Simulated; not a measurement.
# SnH₄+ (quartet): one geometry, many settings

Aim: run SnH₄+ (quartet) at one geometry under a spread of methods and options, and see what each costs and gives.

Method: the settings change from run to run; program: unnamed code, Gaussian basis.

13 further runs of the same task are left out: 6 that didn't finish, 7 set aside as unsound or not needed.

## Step 1: The geometry

The geometry is a PBE0/def2-TZVP stationary point (not a proven minimum) of the parent state, kept for this charge and spin. No spin-orbit coupling is included. Elements past krypton take def2 core potentials.

5 atoms, charge 1, spin multiplicity 4.

Atoms are counted from 1 here; the program's logs count them from 0.

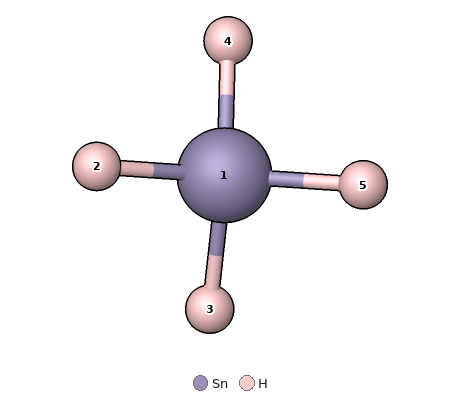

The structure; tin purple, hydrogen pink; atoms are numbered from 1 in the order of the file.

## Step 2: NEVPT2(7,7)/def2-SVP

The input, in.yaml:

```yaml
crystal:
  periodic: [false, false, false]
  atoms:
    - {symbol: Sn, position_ang: [0.000000, 0.000000, 0.000000]}
    - {symbol: H, position_ang: [0.576108, 1.151605, 1.150289]}
    - {symbol: H, position_ang: [-0.582086, -1.148326, 1.150558]}
    - {symbol: H, position_ang: [-0.574264, 1.149248, -1.153563]}
    - {symbol: H, position_ang: [0.580242, -1.152528, -1.147283]}
basis:
  gaussian: {orbitals: def2-SVP}
total_charge: 1
magnetization: {spin_polarized: false, initial_magnetization: 3}
correlation: {method: sc_nevpt2, electrons: outside_noble_gas, active_space: {window: {electrons: 7, orbitals: 7}}}
```

Run with:

```sh
dft run in.yaml --threads 1 --pin off --events-out ev --progress --plain --max-ram 2393MiB
```

The log of the run:

```text
Functional definition: HF
  name "HF"
  cite "Fock, Z. Phys. 61, 126 (1930) doi:10.1007/BF01340294"
  parent pbe
  exchange = exact_x
  correlation = 0
546 factors; integrals over basis functions are off by at most 4.3e-4 eV
mean field evaluation 1: about -5850.2204 eV, gradient 9.7e0 eV
mean field evaluation 2: about -5850.2336 eV, gradient 9.7e0 eV
mean field evaluation 4: about -5851.7941 eV, gradient 2.2e0 eV
mean field evaluation 8: about -5852.0392 eV, gradient 1.5e-1 eV
mean field evaluation 16: about -5852.0418 eV, gradient 2.4e-1 eV
mean field -5852.03955540 eV, -215.0584870060 hartree, gradient 2.4e-6 eV, S^2 3.750000; 1 other end points of the search recorded, 0 dependent functions left out
reference -5852.03955540 eV, -215.0584870060 hartree; 14, 11 occupied and 32, 35 virtual orbitals, 546 factors
state -5853.09092281 eV, -215.0971240459 hartree
state -5853.09092281 eV, -215.0971240459 hartree; corrected -5854.14437637 eV, -215.1358377501 hartree
Total energy: -5854.14437637 eV, -215.1358377501 hartree
```

It took 2.5 s on 1 thread of Arm Neoverse V2, shared host.

From the report: 133 determinants; active occupations 1.98, 1.94, 1.01, 1.00, 1.00, 0.05, 0.02.

## Step 3: NEVPT2(7,6)/def2-SVP

in.yaml, as its differences from that of step 2:

```diff
@@ -12,2 +12,4 @@
 magnetization: {spin_polarized: false, initial_magnetization: 3}
-correlation: {method: sc_nevpt2, electrons: outside_noble_gas, active_space: {window: {electrons: 7, orbitals: 7}}}
+correlation: {method: sc_nevpt2, electrons: outside_noble_gas, active_space: {window: {electrons: 7, orbitals: 6}}}
+accuracy: high
+output: {forces: true}
```

Launched as before.

The log of the run, shortened:

```text
Functional definition: HF
  name "HF"
  cite "Fock, Z. Phys. 61, 126 (1930) doi:10.1007/BF01340294"
  parent pbe
[...]
1122 factors; integrals over basis functions are off by at most 2.6e-9 eV
[...]
mean field -5852.03966200 eV, -215.0584909237 hartree, gradient 2.9e-8 eV, S^2 3.750000; 1 other end points of the search recorded, 0 dependent functions left out
reference -5852.03966200 eV, -215.0584909237 hartree; 14, 11 occupied and 32, 35 virtual orbitals, 1122 factors
state -5852.57045993 eV, -215.0779973876 hartree
state -5852.57045993 eV, -215.0779973876 hartree; corrected -5853.91627869 eV, -215.1274553150 hartree
[...]
WARN: the results are in doubt because the forces break the atoms' symmetry
Total energy: -5853.91627869 eV, -215.1274553150 hartree
Atom 0 at     0.000000     0.000000     0.000000 Å, force    -1.142074    -0.191749     0.190242 eV/Å
Atom 1 at     0.576108     1.151605     1.150289 Å, force     0.225129     3.128849     3.121715 eV/Å
Atom 2 at    -0.582086    -1.148326     1.150558 Å, force     0.389752     0.236806    -0.236781 eV/Å
Atom 3 at    -0.574264     1.149248    -1.153563 Å, force     0.290835    -0.043697     0.044345 eV/Å
Atom 4 at     0.580242    -1.152528    -1.147283 Å, force     0.236358    -3.130209    -3.119521 eV/Å
Dipole moment:    -0.031374     0.007134    -0.007211 e Å
In doubt: the forces break the atoms' symmetry
```

Wall time 5 s (1 thread of Arm Neoverse V2, shared host).

From the report: 55 determinants; active occupations 2.00, 1.96, 1.00, 1.00, 1.00, 0.04. The program marks this result as in doubt; its last lines say why.

## Step 4: MP2 on UHF/def2-SVP

in.yaml, as its differences from that of step 3:

```diff
@@ -11,5 +11,4 @@
 total_charge: 1
-magnetization: {spin_polarized: false, initial_magnetization: 3}
-correlation: {method: sc_nevpt2, electrons: outside_noble_gas, active_space: {window: {electrons: 7, orbitals: 6}}}
-accuracy: high
+magnetization: {spin_polarized: true, initial_magnetization: 3}
+correlation: {method: mp2, electrons: outside_noble_gas}
 output: {forces: true}
```

Same command.

The log of the run, shortened:

```text
Functional definition: HF
  name "HF"
  cite "Fock, Z. Phys. 61, 126 (1930) doi:10.1007/BF01340294"
  parent pbe
[...]
546 factors; integrals over basis functions are off by at most 4.3e-4 eV
[...]
mean field -5852.11055488 eV, -215.0610961890 hartree, gradient 5.3e-6 eV, S^2 3.756507; 1 other end points of the search recorded, 0 dependent functions left out
9 core orbitals not correlated: weight in the atoms' cores, before any rotation towards them, 0.995 or more for the frozen orbitals, at most 0.003 for the correlated occupied ones
reference -5852.11055488 eV, -215.0610961890 hartree; 5, 2 occupied and 32, 35 virtual orbitals, 546 factors
second order -1.78114097 eV of doubles, -0.00000000 eV of singles
[...]
Total energy: -5853.89169585 eV, -215.1265519123 hartree
Atom 0 at     0.000000     0.000000     0.000000 Å, force    -1.054325     0.000841    -0.002740 eV/Å
Atom 1 at     0.576108     1.151605     1.150289 Å, force     0.230532     3.242433     3.234002 eV/Å
Atom 2 at    -0.582086    -1.148326     1.150558 Å, force     0.291815     0.294151    -0.294466 eV/Å
Atom 3 at    -0.574264     1.149248    -1.153563 Å, force     0.289811    -0.294615     0.295978 eV/Å
Atom 4 at     0.580242    -1.152528    -1.147283 Å, force     0.242167    -3.242810    -3.232774 eV/Å
Dipole moment:    -0.046241     0.000037    -0.000120 e Å
```

It took 0.81 s on 1 thread of Arm Neoverse V2, shared host.

From the report: ⟨S²⟩ of the determinant 3.757 (pure quartet: 3.75).

## Step 5: CCSD(T) on ROHF/def2-SVPD

in.yaml, as its differences from that of step 4:

```diff
@@ -9,6 +9,6 @@
 basis:
-  gaussian: {orbitals: def2-SVP}
+  gaussian: {orbitals: def2-SVPD}
 total_charge: 1
-magnetization: {spin_polarized: true, initial_magnetization: 3}
-correlation: {method: mp2, electrons: outside_noble_gas}
-output: {forces: true}
+magnetization: {spin_polarized: false, initial_magnetization: 3}
+correlation: {method: ccsd_t, electrons: outside_noble_gas}
+accuracy: high
```

Launched as before.

The log of the run, shortened:

```text
Functional definition: HF
  name "HF"
  cite "Fock, Z. Phys. 61, 126 (1930) doi:10.1007/BF01340294"
  parent pbe
[...]
1486 factors; integrals over basis functions are off by at most 2.6e-9 eV
[...]
mean field -5852.10467522 eV, -215.0608801155 hartree, gradient 4.4e-8 eV, S^2 3.750000; 2 other end points of the search recorded, 0 dependent functions left out
[...]
9 core orbitals not correlated: weight in the atoms' cores, before any rotation towards them, 0.995 or more for the frozen orbitals, at most 0.003 for the correlated occupied ones
reference -5852.10467522 eV, -215.0608801155 hartree; 5, 2 occupied and 50, 53 virtual orbitals, 1486 factors
second order -1.89001551 eV of doubles, -0.03879713 eV of singles
cycle   1  -2.34293394 eV  change   -4.1e-1 eV  update   6.3e-2
[...]
cycle  25  -2.60665436 eV  change  -1.0e-10 eV  update  3.3e-10
perturbative correction -0.06974514 eV, -0.0025630868 hartree
Total energy: -5854.78107472 eV, -215.1592359830 hartree
```

It took 5.5 s on 1 thread of Arm Neoverse V2, shared host; peak memory 0.35 GiB.

From the report: correlation -2.6764 eV; T1 0.038; largest double amplitude 0.07.

## Step 6: CCSD(T) on UHF/def2-SVP

in.yaml, as its differences from that of step 5:

```diff
@@ -9,6 +9,6 @@
 basis:
-  gaussian: {orbitals: def2-SVPD}
+  gaussian: {orbitals: def2-SVP}
 total_charge: 1
-magnetization: {spin_polarized: false, initial_magnetization: 3}
+magnetization: {spin_polarized: true, initial_magnetization: 3}
 correlation: {method: ccsd_t, electrons: outside_noble_gas}
-accuracy: high
+scf: {omitted_lower_state_checks: [cluster_reference]}
```

The command is unchanged.

The log of the run, shortened:

```text
Functional definition: HF
  name "HF"
  cite "Fock, Z. Phys. 61, 126 (1930) doi:10.1007/BF01340294"
  parent pbe
[...]
546 factors; integrals over basis functions are off by at most 4.3e-4 eV
[...]
mean field -5852.11055488 eV, -215.0610961890 hartree, gradient 5.3e-6 eV, S^2 3.756507; 1 other end points of the search recorded, 0 dependent functions left out
9 core orbitals not correlated: weight in the atoms' cores, before any rotation towards them, 0.995 or more for the frozen orbitals, at most 0.003 for the correlated occupied ones
reference -5852.11055488 eV, -215.0610961890 hartree; 5, 2 occupied and 32, 35 virtual orbitals, 546 factors
second order -1.78114097 eV of doubles, -0.00000000 eV of singles
cycle   1  -2.17569857 eV  change   -3.9e-1 eV  update   6.0e-2
[...]
cycle  13  -2.42638067 eV  change    2.0e-6 eV  update   1.4e-6
perturbative correction -0.05933961 eV, -0.0021806906 hartree
Total energy: -5854.59627517 eV, -215.1524447246 hartree
Checks for a lower state left out: cluster_reference
```

Wall time 0.81 s (1 thread of Arm Neoverse V2, shared host).

From the report: ⟨S²⟩ of the determinant 3.757 (pure quartet: 3.75); correlation -2.4857 eV; T1 0.033; largest double amplitude 0.08.

## Step 7: CCSDT on UHF/def2-SVP

in.yaml, as its differences from that of step 6:

```diff
@@ -9,6 +9,5 @@
 basis:
-  gaussian: {orbitals: def2-SVP}
+  gaussian: {orbitals: def2-SVP, fitting: {mean_field: def2-universal-jkfit}}
 total_charge: 1
 magnetization: {spin_polarized: true, initial_magnetization: 3}
-correlation: {method: ccsd_t, electrons: outside_noble_gas}
-scf: {omitted_lower_state_checks: [cluster_reference]}
+correlation: {method: ccsdt, electrons: outside_noble_gas}
```

The command is unchanged.

The log of the run, shortened:

```text
Functional definition: HF
  name "HF"
  cite "Fock, Z. Phys. 61, 126 (1930) doi:10.1007/BF01340294"
  parent pbe
[...]
290 factors; integrals over basis functions are off by at most 3.7e-1 eV
[...]
mean field -5852.10831561 eV, -215.0610138971 hartree, gradient 3.8e-6 eV, S^2 3.756505; 2 other end points of the search recorded, 0 dependent functions left out
9 core orbitals not correlated: weight in the atoms' cores, before any rotation towards them, 0.995 or more for the frozen orbitals, at most 0.003 for the correlated occupied ones
reference -5852.10831561 eV, -215.0610138971 hartree; 5, 2 occupied and 32, 35 virtual orbitals, 290 factors
second order -1.77745662 eV of doubles, -0.00000000 eV of singles
cycle   1  -2.17401365 eV  change   -4.0e-1 eV  update   6.3e-2
[...]
cycle  17  -2.50792471 eV  change    9.1e-8 eV  update   4.5e-7
Total energy: -5854.61624032 eV, -215.1531784304 hartree
```

Wall time 2.5 s (1 thread of Arm Neoverse V2, shared host).

From the report: ⟨S²⟩ of the determinant 3.757 (pure quartet: 3.75); correlation -2.5079 eV; T1 0.036; largest double amplitude 0.09.

## Step 8: BCCD on UHF/def2-SVP

in.yaml, as its differences from that of step 7:

```diff
@@ -9,5 +9,5 @@
 basis:
-  gaussian: {orbitals: def2-SVP, fitting: {mean_field: def2-universal-jkfit}}
+  gaussian: {orbitals: def2-SVP}
 total_charge: 1
 magnetization: {spin_polarized: true, initial_magnetization: 3}
-correlation: {method: ccsdt, electrons: outside_noble_gas}
+correlation: {method: bccd, electrons: valence}
```

Same command.

The log of the run, shortened:

```text
Functional definition: HF
  name "HF"
  cite "Fock, Z. Phys. 61, 126 (1930) doi:10.1007/BF01340294"
  parent pbe
[...]
546 factors; integrals over basis functions are off by at most 4.3e-4 eV
[...]
mean field -5852.11055488 eV, -215.0610961890 hartree, gradient 8.7e-6 eV, S^2 3.756507; 2 other end points of the search recorded, 0 dependent functions left out
4 core orbitals not correlated: weight in the atoms' cores, before any rotation towards them, 1.000 or more for the frozen orbitals, at most 0.000 for the correlated occupied ones
reference -5852.11055488 eV, -215.0610961890 hartree; 10, 7 occupied and 32, 35 virtual orbitals, 546 factors
second order -2.51330065 eV of doubles, -0.00000000 eV of singles
cycle   1  -2.92575897 eV  change   -4.1e-1 eV  update   6.4e-2
[...]
cycle  11  -3.17644874 eV  change    4.4e-6 eV  update   1.6e-5
Total energy: -5855.28700362 eV, -215.1778285270 hartree
```

Run time: 1.5 s. Hardware: 1 thread of Arm Neoverse V2, shared host.

From the report: ⟨S²⟩ of the determinant 3.757 (pure quartet: 3.75); correlation -3.1764 eV; largest double amplitude 0.09.

## Step 9: BCCD(T) on UHF/def2-mTZVP

in.yaml, as its differences from that of step 8:

```diff
@@ -9,5 +9,6 @@
 basis:
-  gaussian: {orbitals: def2-SVP}
+  gaussian: {orbitals: def2-mTZVP}
 total_charge: 1
 magnetization: {spin_polarized: true, initial_magnetization: 3}
-correlation: {method: bccd, electrons: valence}
+correlation: {method: bccd_t, electrons: outside_noble_gas}
+output: {forces: true}
```

Same command.

The log of the run, shortened:

```text
Functional definition: HF
  name "HF"
  cite "Fock, Z. Phys. 61, 126 (1930) doi:10.1007/BF01340294"
  parent pbe
[...]
578 factors; integrals over basis functions are off by at most 2.3e-4 eV
[...]
mean field -5852.01494038 eV, -215.0575824207 hartree, gradient 8.3e-6 eV, S^2 3.756683; 2 other end points of the search recorded, 0 dependent functions left out
9 core orbitals not correlated: weight in the atoms' cores, before any rotation towards them, 0.995 or more for the frozen orbitals, at most 0.002 for the correlated occupied ones
reference -5852.01494038 eV, -215.0575824207 hartree; 5, 2 occupied and 34, 37 virtual orbitals, 578 factors
second order -1.51613079 eV of doubles, -0.00000000 eV of singles
cycle   1  -1.89531751 eV  change   -3.8e-1 eV  update   6.3e-2
[...]
cycle  14  -2.14937502 eV  change   -1.1e-6 eV  update   8.2e-7
perturbative correction -0.05900148 eV, -0.0021682645 hartree
[...]
Total energy: -5854.22331689 eV, -215.1387387604 hartree
Atom 0 at     0.000000     0.000000     0.000000 Å, force    -1.043743     0.000833    -0.002713 eV/Å
Atom 1 at     0.576108     1.151605     1.150289 Å, force     0.278296     3.144473     3.136483 eV/Å
Atom 2 at    -0.582086    -1.148326     1.150558 Å, force     0.237851    -0.024598     0.025096 eV/Å
Atom 3 at    -0.574264     1.149248    -1.153563 Å, force     0.238017     0.024218    -0.023859 eV/Å
Atom 4 at     0.580242    -1.152528    -1.147283 Å, force     0.289580    -3.144926    -3.135007 eV/Å
Dipole moment:    -0.054919     0.000044    -0.000143 e Å
```

Run time: 3.3 s. Hardware: 1 thread of Arm Neoverse V2, shared host.

From the report: ⟨S²⟩ of the determinant 3.757 (pure quartet: 3.75); correlation -2.2084 eV; largest double amplitude 0.09.

## Step 10: MP2 on ROHF/def2-SVP

in.yaml, as its differences from that of step 9:

```diff
@@ -9,6 +9,6 @@
 basis:
-  gaussian: {orbitals: def2-mTZVP}
+  gaussian: {orbitals: def2-SVP}
 total_charge: 1
-magnetization: {spin_polarized: true, initial_magnetization: 3}
-correlation: {method: bccd_t, electrons: outside_noble_gas}
-output: {forces: true}
+magnetization: {spin_polarized: false, initial_magnetization: 3}
+correlation: {method: mp2, electrons: valence}
+scf: {lower_state_search: off}
```

Launched as before.

The log of the run, shortened:

```text
Functional definition: HF
  name "HF"
  cite "Fock, Z. Phys. 61, 126 (1930) doi:10.1007/BF01340294"
  parent pbe
[...]
546 factors; integrals over basis functions are off by at most 4.3e-4 eV
[...]
mean field -5852.03955365 eV, -215.0584869418 hartree, gradient 2.3e-6 eV, S^2 3.750000; 0 other end points of the search recorded, 0 dependent functions left out
4 core orbitals not correlated: weight in the atoms' cores, before any rotation towards them, 1.000 or more for the frozen orbitals, at most 0.000 for the correlated occupied ones
reference -5852.03955365 eV, -215.0584869418 hartree; 10, 7 occupied and 32, 35 virtual orbitals, 546 factors
second order -2.52868510 eV of doubles, -0.04928965 eV of singles
Total energy: -5854.61752840 eV, -215.1532257664 hartree
Checks for a lower state left out: stability, starts, cluster_reference, orbital_swaps, neighbouring_geometries, increment
```

It took 0.3 s on 1 thread of Arm Neoverse V2, shared host.

## Step 11: All runs side by side

Where basis and cores are those of an earlier UCCSDT(Q)/def2-SVP run (-5854.6217 eV), and the state is the same kind, the miss against it is given. † marks a result that the program doubts.

| level | correlated | functions | energy (eV) | from UCCSDT(Q) (meV) | time |
| --- | --- | --- | --- | --- | --- |
| NEVPT2(7,7)/def2-SVP | outside noble gas | 46 | -5854.1444 | 477.3 | 2.5 s |
| NEVPT2(7,6)/def2-SVP † | outside noble gas | 46 | -5853.9163 | 705.4 | 5 s |
| MP2 on UHF/def2-SVP | outside noble gas | 46 | -5853.8917 | 730.0 | 0.81 s |
| CCSD(T) on ROHF/def2-SVPD | outside noble gas | 64 | -5854.7811 |  | 5.5 s |
| CCSD(T) on UHF/def2-SVP | outside noble gas | 46 | -5854.5963 | 25.4 | 0.81 s |
| CCSDT on UHF/def2-SVP | outside noble gas | 46 | -5854.6162 | 5.4 | 2.5 s |
| BCCD on UHF/def2-SVP | valence | 46 | -5855.2870 |  | 1.5 s |
| BCCD(T) on UHF/def2-mTZVP | outside noble gas | 48 | -5854.2233 |  | 3.3 s |
| MP2 on ROHF/def2-SVP | valence | 46 | -5854.6175 |  | 0.3 s |

## Step 12: Outcome

| quantity | value |
| --- | --- |
| runs | 9 |
| quickest | MP2 on ROHF/def2-SVP, 0.3 s |
| slowest | CCSD(T) on ROHF/def2-SVPD, 5.5 s |

What this shows: Total energies in different bases, with other cores or another treatment of relativity can't be set against each other. CCSD(T) on ROHF/def2-SVPD took 18 times as long as MP2 on ROHF/def2-SVP; the jobs differ in more than the method. Among the correlated runs with a miss given, it spans +5 to +730 meV.
